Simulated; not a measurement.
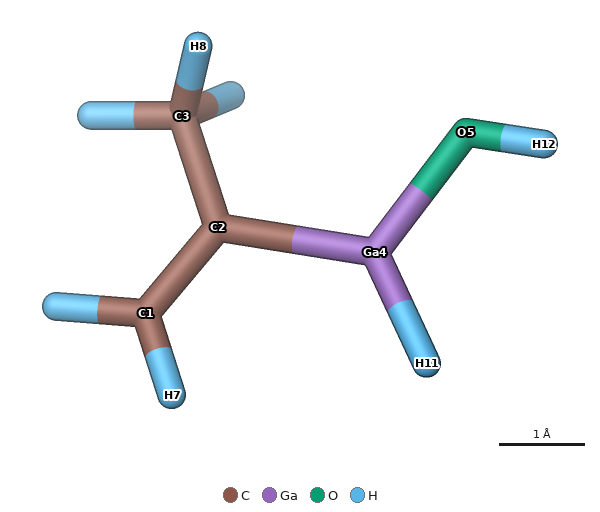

The input geometry (stick view, seen at a tilt; atoms are numbered from 1 in the order of the input). Sticks mark near contacts.

# Molecular dynamics of C$_{3}$H$_{7}$GaO (part 1 of 2)

C$_{3}$H$_{7}$GaO, computed with RKS revPBE-d3bjatm/def2-SVP.

The geometry comes from this level: PBE0-D4/def2-TZVP. Figures and captions count atoms from 1; the log counts them from 0 in places.

## Input
```yaml
crystal:
  periodic: [false, false, false]
  atoms:
    - {symbol: C, position_ang: [0.194550, 0.641377, 1.688912]}
    - {symbol: C, position_ang: [-0.051274, 0.315722, 0.418947]}
    - {symbol: C, position_ang: [-0.907208, 1.163247, -0.469607]}
    - {symbol: Ga, position_ang: [0.755503, -1.326923, -0.248991]}
    - {symbol: O, position_ang: [0.373164, -1.686921, -1.963990]}
    - {symbol: H, position_ang: [-0.218650, 1.543845, 2.139857]}
    - {symbol: H, position_ang: [0.814146, 0.028069, 2.337314]}
    - {symbol: H, position_ang: [-0.352235, 1.493561, -1.352440]}
    - {symbol: H, position_ang: [-1.763136, 0.597194, -0.848417]}
    - {symbol: H, position_ang: [-1.281591, 2.047604, 0.055151]}
    - {symbol: H, position_ang: [1.669526, -2.322580, 0.541892]}
    - {symbol: H, position_ang: [0.767215, -2.494205, -2.298628]}
basis:
  gaussian: {orbitals: def2-SVP}
hamiltonian: {xc: {name: revPBE}, dispersion: d3bjatm}
md: {timestep: 0.5 fs, n_steps: 30, ensemble: nvt_nose_hoover, temperature: 1500, initial_velocities: maxwell_boltzmann, seed: 882}
```

Hardware: 4 threads of Intel Xeon, 15 GiB of memory available, shared host.

Command:
```bash
dft run in.yaml --threads 4 --pin off --events-out ev --progress --plain --max-ram 10444MiB
```

## The program's output
```
Functional definition: revPBE
  name "revPBE"
  cite "Zhang & Yang, Phys. Rev. Lett. 80, 890 (1998) doi:10.1103/PhysRevLett.80.890"
  cite "Perdew, Burke & Ernzerhof, Phys. Rev. Lett. 77, 3865 (1996) doi:10.1103/PhysRevLett.77.3865"
  parameter kappa = 1.245
  parameter beta = 0.06672455060314922
  exchange = pbe_x(kappa = kappa, mu = beta*pi^2/3)
  correlation = pbe_c(beta = beta)
1378 factors; their error is unknown
mean field evaluation 1: about -57618.0685 eV, gradient 8.7e1 eV
mean field evaluation 2: about -57536.1799 eV, gradient 1.9e2 eV
mean field evaluation 4: about -57633.7225 eV, gradient 1.4e1 eV
mean field evaluation 8: about -57634.1814 eV, gradient 3.0e-1 eV
mean field evaluation 16: about -57634.1170 eV, gradient 1.9e-3 eV
mean field -57634.11698751 eV, -2118.0147334835 hartree, gradient 7.1e-5 eV, S^2 0.000000; 0 other end points of the search recorded, 0 dependent functions left out
the calculation of the forces begins
reference -57634.11703742 eV, -2118.0147353175 hartree; 32, 32 occupied and 91, 91 virtual orbitals, 1378 factors
md step     0: t =     0.00 fs  T =  1500.0 K  F+E_penalty+E_count = -57634.69120393 eV  E_kin = 1.938900 eV  conserved = -57632.75230395 eV  (29 SCF iters)
these checks for a lower state are left out or cut short: starts, cluster_reference, orbital_swaps, neighbouring_geometries, increment
1378 factors; their error is unknown
mean field -57634.06422976 eV, -2118.0127946720 hartree, gradient 2.2e-5 eV, S^2 0.000000; 0 other end points of the search recorded, 0 dependent functions left out
the calculation of the forces begins
reference -57634.06427978 eV, -2118.0127965099 hartree; 32, 32 occupied and 91, 91 virtual orbitals, 1378 factors
md step     1: t =     0.50 fs  T =  1458.9 K  F+E_penalty+E_count = -57634.63740044 eV  E_kin = 1.885832 eV  conserved = -57632.75156836 eV  (31 SCF iters, 3 dispersion substeps)
[... from here on the SCF iterations and repeated set-up lines of each step are left out, up to the last step ...]
md step     2: t =     1.00 fs  T =  1361.8 K  F+E_penalty+E_count = -57634.50980387 eV  E_kin = 1.760236 eV  conserved = -57632.74957123 eV  (31 SCF iters, 3 dispersion substeps)
md step     3: t =     1.50 fs  T =  1233.2 K  F+E_penalty+E_count = -57634.34104892 eV  E_kin = 1.593990 eV  conserved = -57632.74707275 eV  (31 SCF iters, 3 dispersion substeps)
md step     4: t =     2.00 fs  T =  1102.5 K  F+E_penalty+E_count = -57634.17042379 eV  E_kin = 1.425124 eV  conserved = -57632.74533754 eV  (32 SCF iters, 3 dispersion substeps)
md step     5: t =     2.50 fs  T =   990.2 K  F+E_penalty+E_count = -57634.02501803 eV  E_kin = 1.279890 eV  conserved = -57632.74520328 eV  (33 SCF iters, 3 dispersion substeps)
md step     6: t =     3.00 fs  T =   898.5 K  F+E_penalty+E_count = -57633.90754916 eV  E_kin = 1.161365 eV  conserved = -57632.74631551 eV  (33 SCF iters, 3 dispersion substeps)
md step     7: t =     3.50 fs  T =   815.5 K  F+E_penalty+E_count = -57633.80144937 eV  E_kin = 1.054166 eV  conserved = -57632.74748634 eV  (34 SCF iters, 3 dispersion substeps)
md step     8: t =     4.00 fs  T =   727.8 K  F+E_penalty+E_count = -57633.68816700 eV  E_kin = 0.940693 eV  conserved = -57632.74776524 eV  (33 SCF iters, 3 dispersion substeps)
md step     9: t =     4.50 fs  T =   630.5 K  F+E_penalty+E_count = -57633.56166076 eV  E_kin = 0.815036 eV  conserved = -57632.74701588 eV  (34 SCF iters, 3 dispersion substeps)
md step    10: t =     5.00 fs  T =   530.8 K  F+E_penalty+E_count = -57633.43134163 eV  E_kin = 0.686150 eV  conserved = -57632.74568915 eV  (33 SCF iters, 3 dispersion substeps)
md step    11: t =     5.50 fs  T =   442.7 K  F+E_penalty+E_count = -57633.31597393 eV  E_kin = 0.572231 eV  conserved = -57632.74435098 eV  (33 SCF iters, 3 dispersion substeps)
md step    12: t =     6.00 fs  T =   381.1 K  F+E_penalty+E_count = -57633.23527298 eV  E_kin = 0.492602 eV  conserved = -57632.74339062 eV  (33 SCF iters, 3 dispersion substeps)
md step    13: t =     6.50 fs  T =   357.1 K  F+E_penalty+E_count = -57633.20374857 eV  E_kin = 0.461621 eV  conserved = -57632.74296532 eV  (33 SCF iters, 3 dispersion substeps)
md step    14: t =     7.00 fs  T =   375.9 K  F+E_penalty+E_count = -57633.22796460 eV  E_kin = 0.485881 eV  conserved = -57632.74305741 eV  (34 SCF iters, 3 dispersion substeps)
md step    15: t =     7.50 fs  T =   436.4 K  F+E_penalty+E_count = -57633.30653601 eV  E_kin = 0.564122 eV  conserved = -57632.74355691 eV  (34 SCF iters, 3 dispersion substeps)
md step    16: t =     8.00 fs  T =   532.8 K  F+E_penalty+E_count = -57633.43166998 eV  E_kin = 0.688706 eV  conserved = -57632.74433304 eV  (33 SCF iters, 3 dispersion substeps)
md step    17: t =     8.50 fs  T =   655.7 K  F+E_penalty+E_count = -57633.59111680 eV  E_kin = 0.847494 eV  conserved = -57632.74529222 eV  (31 SCF iters, 3 dispersion substeps)
md step    18: t =     9.00 fs  T =   793.2 K  F+E_penalty+E_count = -57633.76961861 eV  E_kin = 1.025272 eV  conserved = -57632.74640981 eV  (33 SCF iters, 3 dispersion substeps)
md step    19: t =     9.50 fs  T =   931.7 K  F+E_penalty+E_count = -57633.94940554 eV  E_kin = 1.204258 eV  conserved = -57632.74770471 eV  (31 SCF iters, 3 dispersion substeps)
md step    20: t =    10.00 fs  T =  1055.4 K  F+E_penalty+E_count = -57634.11016644 eV  E_kin = 1.364179 eV  conserved = -57632.74913845 eV  (32 SCF iters, 3 dispersion substeps)
md step    21: t =    10.50 fs  T =  1147.6 K  F+E_penalty+E_count = -57634.23003185 eV  E_kin = 1.483393 eV  conserved = -57632.75046938 eV  (32 SCF iters, 3 dispersion substeps)
md step    22: t =    11.00 fs  T =  1193.7 K  F+E_penalty+E_count = -57634.28958890 eV  E_kin = 1.542955 eV  conserved = -57632.75120615 eV  (31 SCF iters, 3 dispersion substeps)
md step    23: t =    11.50 fs  T =  1186.7 K  F+E_penalty+E_count = -57634.27938988 eV  E_kin = 1.533929 eV  conserved = -57632.75080262 eV  (32 SCF iters, 3 dispersion substeps)
md step    24: t =    12.00 fs  T =  1133.1 K  F+E_penalty+E_count = -57634.20769141 eV  E_kin = 1.464672 eV  conserved = -57632.74912693 eV  (33 SCF iters, 3 dispersion substeps)
md step    25: t =    12.50 fs  T =  1053.4 K  F+E_penalty+E_count = -57634.10158476 eV  E_kin = 1.361573 eV  conserved = -57632.74685962 eV  (33 SCF iters, 3 dispersion substeps)
md step    26: t =    13.00 fs  T =   973.7 K  F+E_penalty+E_count = -57633.99625413 eV  E_kin = 1.258548 eV  conserved = -57632.74526002 eV  (33 SCF iters, 3 dispersion substeps)
md step    27: t =    13.50 fs  T =   912.4 K  F+E_penalty+E_count = -57633.91635900 eV  E_kin = 1.179395 eV  conserved = -57632.74519690 eV  (32 SCF iters, 3 dispersion substeps)
md step    28: t =    14.00 fs  T =   871.1 K  F+E_penalty+E_count = -57633.86341588 eV  E_kin = 1.125948 eV  conserved = -57632.74636503 eV  (33 SCF iters, 3 dispersion substeps)
md step    29: t =    14.50 fs  T =   837.0 K  F+E_penalty+E_count = -57633.82000145 eV  E_kin = 1.081911 eV  conserved = -57632.74764788 eV  (33 SCF iters, 3 dispersion substeps)
these checks for a lower state are left out or cut short: starts, cluster_reference, orbital_swaps, neighbouring_geometries, increment
1378 factors; their error is unknown
mean field -57633.20883465 eV, -2117.9813594813 hartree, gradient 9.5e-6 eV, S^2 0.000000; 0 other end points of the search recorded, 0 dependent functions left out
the calculation of the forces begins
reference -57633.20888513 eV, -2117.9813613365 hartree; 32, 32 occupied and 91, 91 virtual orbitals, 1378 factors
1378 factors; their error is unknown
mean field evaluation 256: about -57632.8782 eV, gradient 1.1e1 eV
mean field -57633.20883465 eV, -2117.9813594813 hartree, gradient 1.9e-5 eV, S^2 0.000000; 1 other end points of the search recorded, 0 dependent functions left out
the calculation of the forces begins
reference -57633.20888513 eV, -2117.9813613365 hartree; 32, 32 occupied and 91, 91 virtual orbitals, 1378 factors
md step    30: t =    15.00 fs  T =   795.2 K  F+E_penalty+E_count = -57633.76584234 eV  E_kin = 1.027896 eV  conserved = -57632.74815797 eV  (31 SCF iters, 3 dispersion substeps)
```

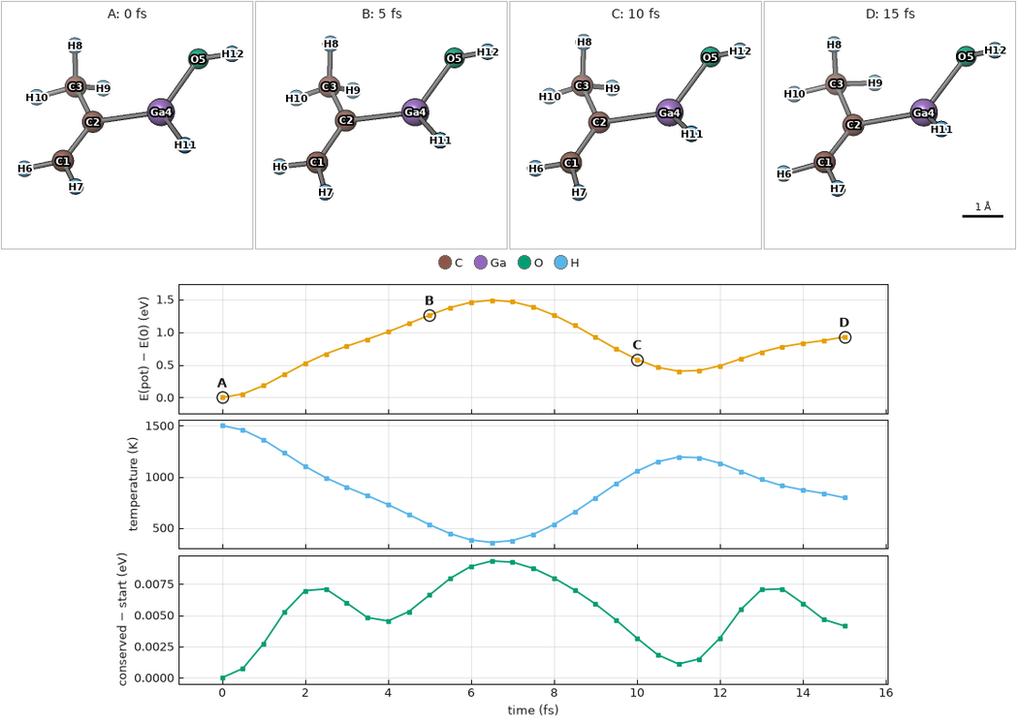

Frames of the molecular dynamics (ball-and-stick, seen at a tilt) above the curves, on which the letters mark them. The trajectory kept here has 31 frames over 15 fs. The temperature starts at 1500 K, ranges from 357 to 1500 K and averages 907 K over the second half. The potential energy ends 0.925 eV above its first value. The conserved quantity stays within 0.0093 eV. After an unweighted best fit of the last frame on the first, the root-mean-square displacement is 0.18 Å, and H11 has moved furthest (0.30 Å).

```
Total energy: -57633.76589282 eV, -2118.0018309916 hartree
Atom 0 at     0.246178     0.649285     1.745890 Å, force    -0.239841     2.040926     3.746644 eV/Å
Atom 1 at    -0.056573     0.341547     0.520574 Å, force    -1.526293     0.224960    -4.920350 eV/Å
Atom 2 at    -0.971518     1.256366    -0.518185 Å, force     1.219385    -1.952763     2.365654 eV/Å
Atom 3 at     0.738338    -1.332412    -0.242231 Å, force    -0.599106     0.814944    -1.742182 eV/Å
Atom 4 at     0.410291    -1.781411    -2.059480 Å, force     0.689467    -0.443621     0.825506 eV/Å
Atom 5 at    -0.162862     1.577568     2.305043 Å, force     0.504117    -0.882241    -0.857530 eV/Å
Atom 6 at     0.849529     0.017509     2.404988 Å, force     0.242093    -0.319447     0.120391 eV/Å
Atom 7 at    -0.374879     1.602011    -1.347094 Å, force     1.023001     0.304418    -0.679200 eV/Å
Atom 8 at    -1.565716     0.415734    -1.010815 Å, force    -0.731973     1.490728     0.649478 eV/Å
Atom 9 at    -1.314446     2.209627     0.026792 Å, force    -0.600566    -1.412250    -0.656317 eV/Å
Atom 10 at     1.954872    -2.062092     0.259872 Å, force     0.862582    -0.749445     0.716515 eV/Å
Atom 11 at     1.061022    -2.499003    -2.327069 Å, force    -0.842867     0.883792     0.431391 eV/Å
Dipole moment:     0.091186    -0.036908     0.211475 e Å
```

## Trajectory as extended XYZ (Å, eV, eV/Å), 31 frames, from step=0 to step=30
```
12
Properties=species:S:1:pos:R:3:forces:R:3 step=0 time_fs=0.0 energy=-57634.69120 temperature=1500.0
C     0.1946    0.6414    1.6889    0.1551   0.1306   0.6810
C    -0.0513    0.3157    0.4189   -0.1276  -0.2652  -0.8313
C    -0.9072    1.1632   -0.4696    0.0793  -0.0710   0.0883
Ga    0.7555   -1.3269   -0.2490    0.1482  -0.0664   0.3051
O     0.3732   -1.6869   -1.9640   -0.4774   0.5642  -0.3348
H    -0.2187    1.5438    2.1399   -0.2204   0.4954   0.2639
H     0.8141    0.0281    2.3373    0.3512  -0.3313   0.3857
H    -0.3522    1.4936   -1.3524    0.2632   0.1703  -0.4663
H    -1.7631    0.5972   -0.8484   -0.4388  -0.2767  -0.2145
H    -1.2816    2.0476    0.0552   -0.2050   0.4512   0.2293
H     1.6695   -2.3226    0.5419    0.1457  -0.1468   0.1449
H     0.7672   -2.4942   -2.2986    0.3265  -0.6542  -0.2513
12
Properties=species:S:1:pos:R:3:forces:R:3 step=1 time_fs=0.5 energy=-57634.63740 temperature=1458.9
C     0.2021    0.6377    1.6961   -0.7140   0.8354  -0.3197
C    -0.0589    0.3224    0.4140    0.3783  -0.5343   0.0573
C    -0.8998    1.1645   -0.4695   -1.0050  -0.2908   0.6245
Ga    0.7547   -1.3270   -0.2486    0.2317  -0.1202   0.3012
O     0.3748   -1.6906   -1.9676   -0.6251   0.8878  -0.1157
H    -0.2348    1.5497    2.1288   -0.0319   0.2277   0.2189
H     0.8068    0.0452    2.3458    0.7562  -0.7656   0.7527
H    -0.3624    1.4822   -1.3341    0.7401   0.5081  -1.2737
H    -1.7767    0.6144   -0.8372   -0.2282  -0.3863  -0.2678
H    -1.3240    2.0326    0.0406    0.0022   0.6142   0.3509
H     1.6963   -2.3269    0.5356    0.0070  -0.0071   0.0557
H     0.7743   -2.4884   -2.2993    0.4886  -0.9687  -0.3842
12
Properties=species:S:1:pos:R:3:forces:R:3 step=2 time_fs=1.0 energy=-57634.50980 temperature=1361.8
C     0.2095    0.6342    1.7032   -1.5559   1.5199  -1.2662
C    -0.0664    0.3289    0.4091    0.8958  -0.8304   0.9317
C    -0.8926    1.1657   -0.4693   -2.1541  -0.4091   1.1925
Ga    0.7539   -1.3271   -0.2483    0.3172  -0.1735   0.2894
O     0.3763   -1.6942   -1.9712   -0.7139   1.0778   0.0437
H    -0.2510    1.5561    2.1183    0.1732  -0.0555   0.1783
H     0.8013    0.0604    2.3562    1.1175  -1.1500   1.0971
H    -0.3708    1.4720   -1.3189    1.2013   0.8360  -2.0829
H    -1.7908    0.6307   -0.8266    0.0113  -0.4816  -0.3144
H    -1.3665    2.0190    0.0269    0.2475   0.6894   0.4158
H     1.7230   -2.3312    0.5295   -0.1301   0.1254  -0.0255
H     0.7826   -2.4848   -2.3010    0.5904  -1.1484  -0.4594
12
Properties=species:S:1:pos:R:3:forces:R:3 step=3 time_fs=1.5 energy=-57634.34105 temperature=1233.2
C     0.2166    0.6311    1.7100   -2.2780   2.0893  -2.0724
C    -0.0738    0.3353    0.4044    1.4128  -1.1493   1.7658
C    -0.8858    1.1668   -0.4688   -3.2544  -0.3833   1.6428
Ga    0.7531   -1.3272   -0.2479    0.4010  -0.2231   0.2689
O     0.3777   -1.6976   -1.9749   -0.7201   1.0982   0.1264
H    -0.2668    1.5624    2.1082    0.3782  -0.3241   0.1534
H     0.7985    0.0729    2.3691    1.3673  -1.4195   1.3414
H    -0.3762    1.4638   -1.3086    1.5568   1.0993  -2.7441
H    -1.8049    0.6459   -0.8168    0.2601  -0.5671  -0.3581
H    -1.4083    2.0071    0.0141    0.5297   0.6898   0.4328
H     1.7495   -2.3352    0.5233   -0.2611   0.2467  -0.0962
H     0.7924   -2.4841   -2.3037    0.6077  -1.1568  -0.4606
12
Properties=species:S:1:pos:R:3:forces:R:3 step=4 time_fs=2.0 energy=-57634.17042 temperature=1102.5
C     0.2232    0.6283    1.7165   -2.8021   2.4687  -2.6568
C    -0.0809    0.3414    0.4000    1.9168  -1.4834   2.5376
C    -0.8796    1.1678   -0.4680   -4.1791  -0.1860   1.8064
Ga    0.7523   -1.3274   -0.2475    0.4802  -0.2670   0.2395
O     0.3789   -1.7008   -1.9785   -0.6369   0.9487   0.1314
H    -0.2817    1.5679    2.0985    0.5688  -0.5554   0.1498
H     0.7989    0.0820    2.3853    1.4497  -1.5236   1.4123
H    -0.3780    1.4583   -1.3049    1.7159   1.2430  -3.0953
H    -1.8184    0.6597   -0.8078    0.4998  -0.6462  -0.4010
H    -1.4489    1.9969    0.0025    0.8361   0.6405   0.4182
H     1.7753   -2.3386    0.5169   -0.3826   0.3542  -0.1551
H     0.8035   -2.4860   -2.3075    0.5335  -0.9935  -0.3871
12
Properties=species:S:1:pos:R:3:forces:R:3 step=5 time_fs=2.5 energy=-57634.02502 temperature=990.2
C     0.2292    0.6260    1.7224   -3.0904   2.6260  -2.9745
C    -0.0875    0.3473    0.3961    2.3954  -1.8220   3.2296
C    -0.8743    1.1688   -0.4668   -4.8370   0.1789   1.5739
Ga    0.7515   -1.3275   -0.2472    0.5524  -0.3037   0.2017
O     0.3801   -1.7039   -1.9820   -0.4772   0.6656   0.0742
H    -0.2952    1.5720    2.0891    0.7339  -0.7353   0.1687
H     0.8028    0.0875    2.4049    1.3434  -1.4466   1.2712
H    -0.3757    1.4557   -1.3086    1.6287   1.2372  -3.0343
H    -1.8307    0.6719   -0.7998    0.7155  -0.7206  -0.4443
H    -1.4875    1.9882   -0.0082    1.1468   0.5687   0.3897
H     1.8002   -2.3412    0.5101   -0.4922   0.4465  -0.2018
H     0.8160   -2.4904   -2.3123    0.3807  -0.6948  -0.2542
12
Properties=species:S:1:pos:R:3:forces:R:3 step=6 time_fs=3.0 energy=-57633.90755 temperature=898.5
C     0.2347    0.6243    1.7277   -3.1560   2.5784  -3.0358
C    -0.0938    0.3527    0.3929    2.8366  -2.1519   3.8280
C    -0.8700    1.1698   -0.4653   -5.2080   0.6685   0.9560
Ga    0.7507   -1.3276   -0.2468    0.6161  -0.3325   0.1556
O     0.3813   -1.7069   -1.9856   -0.2684   0.3074  -0.0193
H    -0.3069    1.5745    2.0802    0.8664  -0.8566   0.2084
H     0.8099    0.0895    2.4275    1.0723  -1.2155   0.9317
H    -0.3695    1.4561   -1.3196    1.3144   1.0927  -2.5737
H    -1.8413    0.6825   -0.7929    0.8972  -0.7906  -0.4880
H    -1.5234    1.9808   -0.0180    1.4409   0.4966   0.3607
H     1.8240   -2.3427    0.5029   -0.5886   0.5229  -0.2367
H     0.8293   -2.4964   -2.3176    0.1771  -0.3194  -0.0869
12
Properties=species:S:1:pos:R:3:forces:R:3 step=7 time_fs=3.5 energy=-57633.80145 temperature=815.5
C     0.2395    0.6231    1.7324   -3.0506   2.3777  -2.9004
C    -0.0994    0.3578    0.3904    3.2285  -2.4585   4.3224
C    -0.8667    1.1709   -0.4637   -5.3385   1.2103   0.0777
Ga    0.7500   -1.3278   -0.2464    0.6700  -0.3532   0.1016
O     0.3823   -1.7098   -1.9892   -0.0427  -0.0640  -0.1212
H    -0.3166    1.5748    2.0717    0.9621  -0.9171   0.2662
H     0.8196    0.0886    2.4523    0.6939  -0.8871   0.4528
H    -0.3601    1.4591   -1.3367    0.8520   0.8549  -1.8333
H    -1.8497    0.6911   -0.7871    1.0396  -0.8552  -0.5317
H    -1.5558    1.9746   -0.0269    1.7013   0.4381   0.3391
H     1.8463   -2.3429    0.4951   -0.6712   0.5836  -0.2605
H     0.8431   -2.5032   -2.3232   -0.0445   0.0707   0.0875
12
Properties=species:S:1:pos:R:3:forces:R:3 step=8 time_fs=4.0 energy=-57633.68817 temperature=727.8
C     0.2437    0.6223    1.7365   -2.8397   2.0848  -2.6497
C    -0.1044    0.3623    0.3888    3.5603  -2.7269   4.7044
C    -0.8645    1.1723   -0.4620   -5.3021   1.7272  -0.8867
Ga    0.7493   -1.3279   -0.2460    0.7135  -0.3655   0.0399
O     0.3834   -1.7128   -1.9928    0.1709  -0.3982  -0.2083
H    -0.3240    1.5730    2.0639    1.0189  -0.9171   0.3388
H     0.8309    0.0856    2.4782    0.2757  -0.5245  -0.0872
H    -0.3487    1.4642   -1.3582    0.3397   0.5809  -0.9765
H    -1.8556    0.6977   -0.7826    1.1404  -0.9135  -0.5747
H    -1.5841    1.9695   -0.0350    1.9167   0.3993   0.3274
H     1.8670   -2.3418    0.4866   -0.7396   0.6291  -0.2742
H     0.8568   -2.5099   -2.3286   -0.2548   0.4244   0.2466
```

The run behind this (12 atoms in its input) took 28 s of wall time on 4 threads of Intel Xeon Platinum 8488C. The machine was shared, and the program was a development build.
